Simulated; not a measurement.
**Single-point calculation of Mg$_{18}$O$_{35}$ (part 1 of 3)**

System: Mg$_{18}$O$_{35}$ (defect cell, 53 atoms in the cell).
Method: DFT PBE, scalar-relativistic, plane waves, PAW, spin-polarised.

The structure derives from a Materials Project entry.

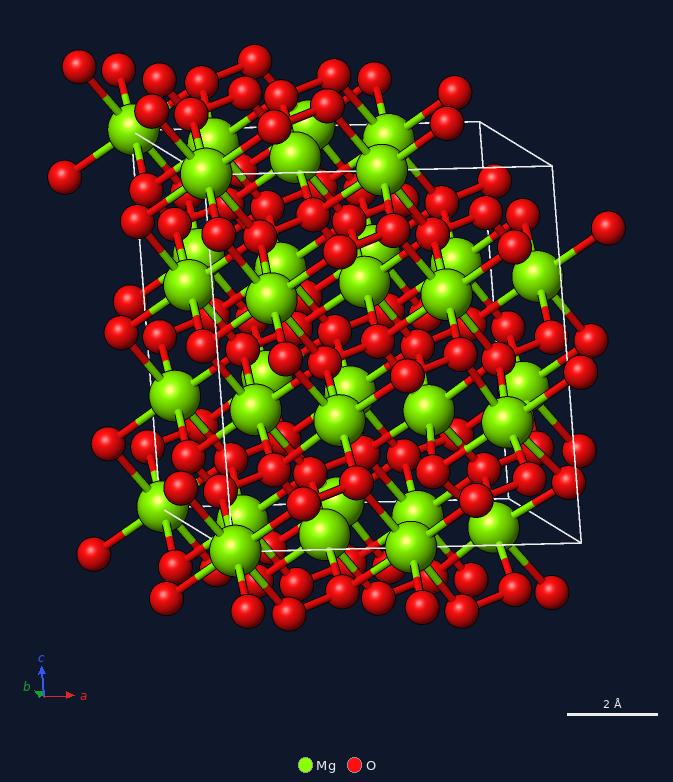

Fig. 1: The input geometry (ball-and-stick view of the cell of the calculation, seen slightly off an axis; bonded neighbours outside the cell are drawn too). An atom can appear more than once, as a periodic image.

## Input file
```yaml
crystal:
  lattice:
    - [0.0, -3.706037, 6.987958]
    - [4.814283, 6.485565, 3.493979]
    - [-4.814283, 6.485565, 3.493979]
  atoms:
    - { symbol: Mg, position: [0.0074764098, 0.0019152039, 0.0022281709] }
    - { symbol: Mg, position: [0.5111707445, 0.0005302509, 0.0007289572], spin: 0.2 }
    - { symbol: Mg, position: [0.3342344465, -0.0022889417, 0.3409306164], spin: 0.2 }
    - { symbol: Mg, position: [0.8164882865, 0.0072236114, 0.3233444499] }
    - { symbol: Mg, position: [0.6694188455, -0.0001194364, 0.6665294766] }
    - { symbol: Mg, position: [0.1664991119, 0.0002449874, 0.6678098793] }
    - { symbol: Mg, position: [0.3339971998, 0.3407232015, -0.0022128777], spin: 0.2 }
    - { symbol: Mg, position: [0.8162713562, 0.3229069649, 0.0079113909] }
    - { symbol: Mg, position: [0.6566314634, 0.321692657, 0.3218453556] }
    - { symbol: Mg, position: [0.1630656766, 0.333180173, 0.3336028448] }
    - { symbol: Mg, position: [0.0003965054, 0.3345798307, 0.6676285513] }
    - { symbol: Mg, position: [0.5034396653, 0.3344341877, 0.6646498046] }
    - { symbol: Mg, position: [0.6694345308, 0.6664203723, 0.0001823622] }
    - { symbol: Mg, position: [0.1664846664, 0.6674872272, 0.0006594115] }
    - { symbol: Mg, position: [0.0004522087, 0.6671395629, 0.335005081] }
    - { symbol: Mg, position: [0.5034901578, 0.6645301461, 0.3347234635] }
    - { symbol: Mg, position: [0.3314198959, 0.6665614617, 0.6667601898] }
    - { symbol: Mg, position: [0.8359223212, 0.6666032076, 0.6671652539] }
    - { symbol: O, position: [0.0057042008, 0.1430976654, 0.1436026506] }
    - { symbol: O, position: [0.8315851975, 0.1424165642, 0.474623676] }
    - { symbol: O, position: [0.3330889271, 0.1430698512, 0.4768780365] }
    - { symbol: O, position: [0.1757944747, 0.144324925, 0.8140778285] }
    - { symbol: O, position: [0.6708370207, 0.1430414903, 0.8099787935] }
    - { symbol: O, position: [0.8315461185, 0.4744667975, 0.1427528974] }
    - { symbol: O, position: [0.3331198969, 0.4764010278, 0.1434860113] }
    - { symbol: O, position: [0.1668601749, 0.4760643758, 0.4765587712] }
    - { symbol: O, position: [0.6683974175, 0.4737738288, 0.4739310923] }
    - { symbol: O, position: [0.5008328188, 0.4768991898, 0.8091626395] }
    - { symbol: O, position: [-0.0011435239, 0.4746167446, 0.8128715355] }
    - { symbol: O, position: [0.1757266049, 0.8136459345, 0.1446613899] }
    - { symbol: O, position: [0.6707578263, 0.8099611957, 0.1432661821] }
    - { symbol: O, position: [0.5008052965, 0.8089915741, 0.4772694913] }
    - { symbol: O, position: [-0.0012365458, 0.8123308074, 0.4750721397] }
    - { symbol: O, position: [0.8365963306, 0.8107795941, 0.8110787039] }
    - { symbol: O, position: [0.3356049921, 0.809955727, 0.8103710596] }
    - { symbol: O, position: [0.625750324, 0.1769333878, 0.1771227934], spin: 0.2 }
    - { symbol: O, position: [0.1736682112, 0.190456492, 0.1905462335] }
    - { symbol: O, position: [0.9973687608, 0.1899388917, 0.5234907157] }
    - { symbol: O, position: [0.498991247, 0.1894159963, 0.5247349386] }
    - { symbol: O, position: [0.3424110598, 0.1912499606, 0.8637247691] }
    - { symbol: O, position: [0.8369064654, 0.1894437128, 0.8577781482] }
    - { symbol: O, position: [0.9973982161, 0.5230053436, 0.190278639] }
    - { symbol: O, position: [0.4989296935, 0.5246396803, 0.1897102753] }
    - { symbol: O, position: [0.3330414552, 0.5234012819, 0.5236042697] }
    - { symbol: O, position: [0.8322889314, 0.5233384419, 0.5237822672] }
    - { symbol: O, position: [0.6664383138, 0.5247443384, 0.8562813893] }
    - { symbol: O, position: [0.1651147418, 0.5250576723, 0.8569179139] }
    - { symbol: O, position: [0.3423748925, 0.8635387758, 0.1913380977] }
    - { symbol: O, position: [0.8369214455, 0.8573635861, 0.1897115203] }
    - { symbol: O, position: [0.6665003285, 0.8559260504, 0.5249853852] }
    - { symbol: O, position: [0.1650095256, 0.8567446526, 0.5251946496] }
    - { symbol: O, position: [1.001999808, 0.8587238327, 0.8591164355] }
    - { symbol: O, position: [0.5018216528, 0.8574203768, 0.8576018234] }
magnetization:
  spin_polarized: true
basis:
  ecutwfc: 420
  fft_grid_basis: typed
kpoints:
  mp_grid: { grid: [2, 2, 2] }
hamiltonian:
  xc: pbe
  pseudopotentials: { kind: paw }
scf:
  occupations: { method: gaussian, width: 0.05 }
output:
  forces: true
  stress: false
  eigenvalues: true
  bader: true
  write_density: true
  volumetric_format: npy
  populations: true
```

Launch command:
```bash
dft run input.yaml --threads 4 --pin off --max-ram 10240MiB --backend cpu --events-out ev --progress --plain --runs-dir out
```

## Log
```
Engine: dft, aarch64-unknown-linux-gnu
Pseudopotentials: kind: paw
Pseudopotential: Mg, paw, valence charge 10, recommended cutoff 420 eV (normal), Mg.paw
Pseudopotential: O, paw, valence charge 6, recommended cutoff 420 eV (normal), O.paw
Functional definition: PBE
  parameter kappa = 0.804
  parameter beta = 0.06672455060314922
  exchange = pbe_x(kappa = kappa, mu = beta*pi^2/3)
  correlation = pbe_c(beta = beta)
Crystal: 53 atoms, lattice volume = 561.053 Å³
Basis set: ecut = 420 eV, 10943 PW (Γ), exchange–correlation on 108×120×120 points (8 copies of the dense FFT grid, shifted against one another)
Bands: 249, of which v1, the nominal top of the filled ones, is band 195 counted from 1 (194 counted from 0)
Symmetry: 1 space group operations
Space group: P1 (ITA 1), of the structure as read, at distance tolerance 8.2e-5 Å
Magnetic group: BNS 1.1 (UNI 1), of the structure as read, at distance tolerance 8.2e-5 Å
k-points: 8
Non-local potential: Mg, projectors of the file, l = 0: 3, l = 1: 2, l = 2: 1
Non-local potential: O, projectors of the file, l = 0: 2, l = 1: 2, l = 2: 1
PAW form: soft (Blöchl's): semilocal exchange-correlation on the pseudo side does not see the compensation charge
PAW one-centre angular grid: Mg, 110 points (default); XC on 64 Gauss nodes
PAW one-centre angular grid: O, 110 points (default); XC on 64 Gauss nodes
Initial density: superposition of atomic densities (chi_scale 0.1, normalization cell, long waves kept (reshape's long-wave potential 0.25 eV rms))
Starting moments: Σ|m| = 0.8 μB on 4 of 53 sites
Initial wavefunctions: pseudopotential atomic-orbital guess
Functional: x = pbe(κ = 0.804, μ = 0.2195149727645171), c = pbe(β = 0.06672455060314922)
SCF iter   1: F=—  HF=-54511.446817 eV  |F-HF|=—  |Δ(HF+E_count)|=         —  Δρ=7.02e-2 (↑6.70e-2 ↓7.02e-2)  dr2=6.33e1  dr2_m=2.85e-1  M=0.000 μB ∫|m|=0.084 μB  β_m=0.30  ethr=3.10e-3  ⟨swp⟩=6.0  Hψ=14595  notcnv=0  defer=41
preconditioner: auto → Resta (q_TF=auto, 2.568 Å⁻¹)  ε∞=3.8  [insulator: Δε(μ)=2.268 eV  Ē_g=14.680 eV  σ=0.050 eV  W_gap=1.00  n_scr=166 (ndim 8)  ℏωp=24.6 eV  f_vac=0.000  D(μ)=0.00/eV (n_scr^D=0)  ε∞_Penn≈3.8]
spin=Collinear: Resta preconditioning applied to the charge; magnetization (m = ρ↑ − ρ↓) channel mixes plain (no charge-response kernel on spin).
SCF iter   2: F=—  HF=-54498.139197 eV  |F-HF|=—  |Δ(HF+E_count)|=    1.33e1  Δρ=4.81e-2 (↑4.62e-2 ↓4.81e-2)  dr2=2.88e1  dr2_m=1.43e-1  M=0.000 μB ∫|m|=0.067 μB  β_m=0.30  ethr=3.10e-3  ⟨swp⟩=2.0  Hψ=6047  notcnv=0  defer=785
SCF iter   3: F=—  HF=-54488.602116 eV  |F-HF|=—  |Δ(HF+E_count)|=    9.54e0  Δρ=1.35e-2 (↑1.33e-2 ↓1.35e-2)  dr2=2.41e0  dr2_m=7.09e-2  M=0.000 μB ∫|m|=0.068 μB  β_m=0.30  ethr=3.10e-3  ⟨swp⟩=3.3  Hψ=8247  notcnv=0  defer=768
SCF iter   4: F=—  HF=-54488.225446 eV  |F-HF|=—  |Δ(HF+E_count)|=   3.77e-1  Δρ=5.87e-3 (↑5.52e-3 ↓5.87e-3)  dr2=4.40e-1  dr2_m=3.58e-2  M=0.000 μB ∫|m|=0.043 μB  β_m=0.30  ethr=6.19e-4  ⟨swp⟩=2.0  Hψ=6374  notcnv=0  defer=772
SCF iter   5: F=—  HF=-54488.221445 eV  |F-HF|=—  |Δ(HF+E_count)|=   4.00e-3  Δρ=3.34e-3 (↑3.34e-3 ↓3.27e-3)  dr2=1.09e-1  dr2_m=1.84e-2  M=0.000 μB ∫|m|=0.034 μB  β_m=0.30  ethr=1.13e-4  ⟨swp⟩=2.0  Hψ=4973  notcnv=0  defer=772
SCF iter   6: F=—  HF=-54488.250450 eV  |F-HF|=—  |Δ(HF+E_count)|=   2.90e-2  Δρ=2.10e-3 (↑2.10e-3 ↓1.99e-3)  dr2=2.55e-2  dr2_m=9.34e-3  M=0.000 μB ∫|m|=0.027 μB  β_m=0.30  ethr=2.80e-5  ⟨swp⟩=2.6  Hψ=6534  notcnv=0  defer=772
SCF iter   7: F=—  HF=-54488.266764 eV  |F-HF|=—  |Δ(HF+E_count)|=   1.63e-2  Δρ=1.18e-3 (↑1.18e-3 ↓1.14e-3)  dr2=4.09e-3  dr2_m=4.82e-3  M=0.000 μB ∫|m|=0.021 μB  β_m=0.30  ethr=6.53e-6  ⟨swp⟩=2.0  Hψ=4978  notcnv=0  defer=772
Mixer restart at iter 7: flushing history
spin-set hold released at iteration 7 (site moments contracting): the magnetisation degrees of freedom join the quasi-Newton model from the next iteration; the mixer history was flushed
SCF iter   8: F=—  HF=-54488.268412 eV  |F-HF|=—  |Δ(HF+E_count)|=   1.65e-3  Δρ=8.49e-4 (↑8.49e-4 ↓8.09e-4)  dr2=2.27e-3  dr2_m=2.49e-3  M=0.000 μB ∫|m|=0.017 μB  β_m=0.65  ethr=1.05e-6  ⟨swp⟩=1.1  Hψ=3213  notcnv=0  defer=772
SCF iter   9: F=—  HF=-54488.271526 eV  |F-HF|=—  |Δ(HF+E_count)|=   3.11e-3  Δρ=1.09e-4 (↑7.03e-5 ↓1.09e-4)  dr2=1.33e-4  dr2_m=1.51e-5  M=0.000 μB ∫|m|=0.004 μB  β_m=0.82  ethr=5.82e-7  ⟨swp⟩=2.0  Hψ=5731  notcnv=0  defer=772
SCF iter  10: F=—  HF=-54488.271716 eV  |F-HF|=—  |Δ(HF+E_count)|=   1.90e-4  Δρ=9.27e-5 (↑9.27e-5 ↓6.16e-5)  dr2=1.16e-4  dr2_m=1.60e-6  M=0.000 μB ∫|m|=0.001 μB  β_m=0.71  ethr=3.41e-8  ⟨swp⟩=2.0  Hψ=6162  notcnv=0  defer=772
SCF iter  11: F=—  HF=-54488.271721 eV  |F-HF|=—  |Δ(HF+E_count)|=   5.34e-6  Δρ=1.97e-5 (↑1.61e-5 ↓1.97e-5)  dr2=7.16e-6  dr2_m=2.90e-7  M=0.000 μB ∫|m|=0.000 μB  β_m=0.80  ethr=2.97e-8  ⟨swp⟩=2.0  Hψ=4858  notcnv=0  defer=772
SCF iter  12: F=—  HF=-54488.270155 eV  |F-HF|=—  |Δ(HF+E_count)|=   1.57e-3  Δρ=6.13e-6 (↑5.88e-6 ↓6.13e-6)  dr2=6.15e-7  dr2_m=6.46e-9  M=0.000 μB ∫|m|=0.000 μB  β_m=0.75  ethr=1.84e-9  ⟨swp⟩=2.0  Hψ=6902  notcnv=0  defer=772
SCF iter  13: F=—  HF=-54488.270155 eV  |F-HF|=—  |Δ(HF+E_count)|=   2.37e-7  Δρ=2.16e-6 (↑2.12e-6 ↓2.16e-6)  dr2=5.45e-8  dr2_m=5.23e-9  M=0.000 μB ∫|m|=0.000 μB  β_m=0.84  ethr=2.56e-11  ⟨swp⟩=10.6  Hψ=21191  notcnv=0
SCF iter  14: F=—  HF=-54488.270155 eV  |F-HF|=—  |Δ(HF+E_count)|=   3.00e-8  Δρ=1.33e-6 (↑1.33e-6 ↓1.29e-6)  dr2=2.55e-8  dr2_m=1.29e-9  M=0.000 μB ∫|m|=0.000 μB  β_m=0.78  ethr=1.40e-11  ⟨swp⟩=3.0  Hψ=10000  notcnv=0
SCF iter  15: F=-54488.270155 eV  HF=-54488.270155 eV  |F-HF|=3.09e-9  |Δ(HF+E_count)|=   1.15e-9  Δρ=5.43e-7 (↑4.82e-7 ↓5.43e-7)  dr2=4.20e-9  dr2_m=1.73e-10  M=0.000 μB ∫|m|=0.000 μB  ethr=6.55e-12  ⟨swp⟩=3.0  Hψ=8667  notcnv=0
SCF 1 converged in 15 iterations: F = -54488.270155 eV  dr2 = 4.20e-9
  greatest PAW one-centre occupation: 1.000 electrons in one spin orbital (limit 2), on the Mg atom at site 0 (counted from 0), in its partial waves of l = 0
```

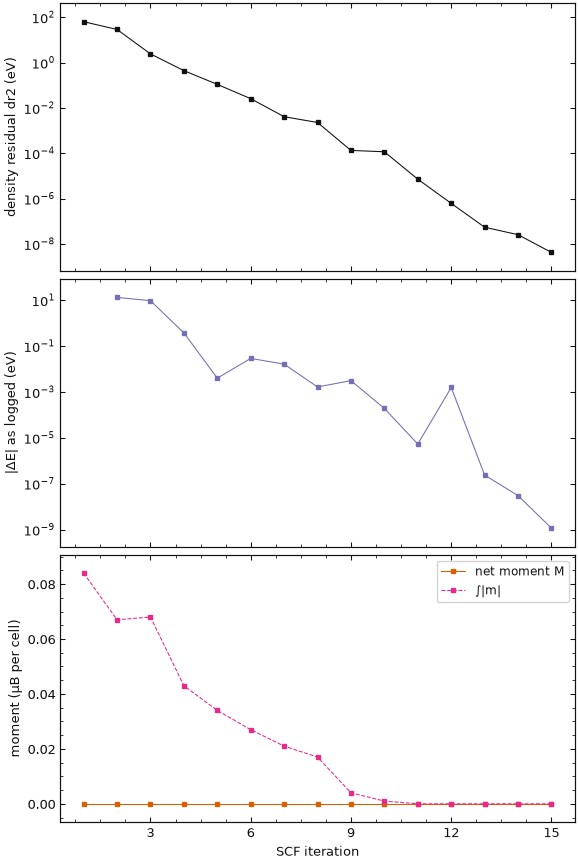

Fig. 2: Convergence of the self-consistent field: density residual dr2, size of the energy change and magnetic moment against the SCF iteration. The residual falls at every step. The net moment stays at 0.0 μB per cell, and ∫|m| falls to zero.

```
WARN: the starting moments were not kept: the SCF closed with an absolute magnetisation of 1.2e-5 μB, where they sum to 0.8 μB in size (4 sites). That is at most 0.1 of that sum. Measured as dr2_m measures the in/out step, that magnetisation stands 5.5e-11 eV from none, at or under the dr2_threshold of 1.0e-7 eV: it is no larger than a step whose dr2_m would equal this threshold. The system may hold no moment; this SCF shows only that its start led to no more than that. To try another start: raise the starting moments (crystal.atoms[].spin, magnetization.per_species, magnetization.initial_magnetization, or on a non-collinear deck that types none of these the spinor_matrix: blocks that start its atoms; where the total moment is fixed, keep their sum and leave initial_magnetization as it is; typed ones take the place of any that the run laid by itself, positive ones on a crystal's lanthanoids without a Hubbard term where scf.initial_density.shell_occupations: [] is typed) or, if the notice of its spin-set hold's release reads "site moments contracting" or "site moments show no strong build", lengthen the hold (scf.mixing.spin_hold: { on: { confirm: 4 } }). Each may lead to a state that holds a moment. A second SCF, from the converged charge density, with the starting moments and any scf.initial_density.shell_occupations laid on it anew, would have followed, and was not run: the deck does not ask for one (magnetization.retry_lost_moments is false, the default). To let it run, set magnetization.retry_lost_moments: true and run the deck again, where that key's refused combinations let it; where memory then withholds it, that run's warning says so.
SCF converged after 15 iterations
Magnetization: 0.0000 μB (195.0000 up, 195.0000 down)
Absolute magnetization: 0.0000 μB (∫|ρ↑−ρ↓|, with the PAW one-centre terms)
Spin contamination: 0.0000 ħ² per cell (⟨S²⟩ above its minimum at these occupations)
```

Time and hardware: the run behind this (53 atoms in its input) needed 5.3 min on 4 threads of Arm Neoverse N1, with a peak memory of 3.4 GiB. The host was shared with other jobs. The program was a development build.
